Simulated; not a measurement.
# Structure of NbH₂

NbH₂ (space group Fm3̄m, No. 225), a = 4.547 Å. This is the relaxed structure, by r²SCAN.

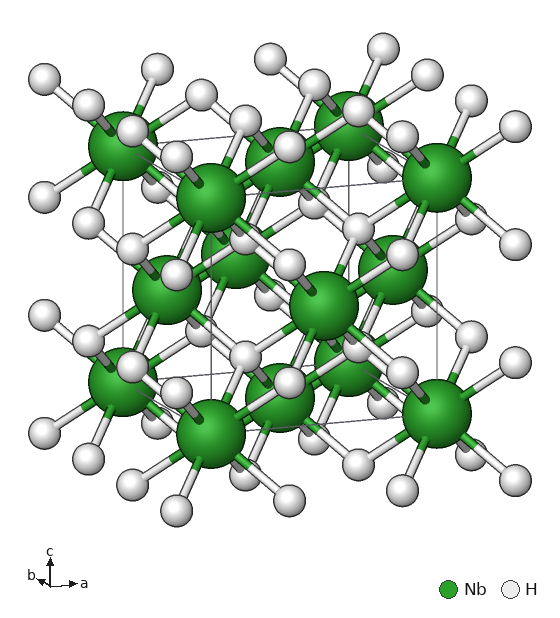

Thin lines mark the conventional cell. Atoms beyond the cell are drawn where they complete the neighbours of those inside.

## Exercises

1. How many H atoms surround each Nb, and how are they arranged?
2. And seen from H: to which atoms is it bound?
3. Which formula do these two numbers give?

## Answers

1. Eight H, at the corners of a regular cube, 1.97 Å away.
2. To four Nb.
3. Each Nb has 8 bonds to H and each H has 4 to Nb, so there are 8/4 = 2 H for each Nb: NbH₂.

The structure is taken as given: this run doesn't tell whether it is the form that the compound takes at room conditions.

The run (cell relaxation, r2SCAN, NbH2, 3 atoms, k-mesh 15×15×15, cutoff 500 eV) took 12 s on 1 thread of Arm Neoverse V2, shared host.
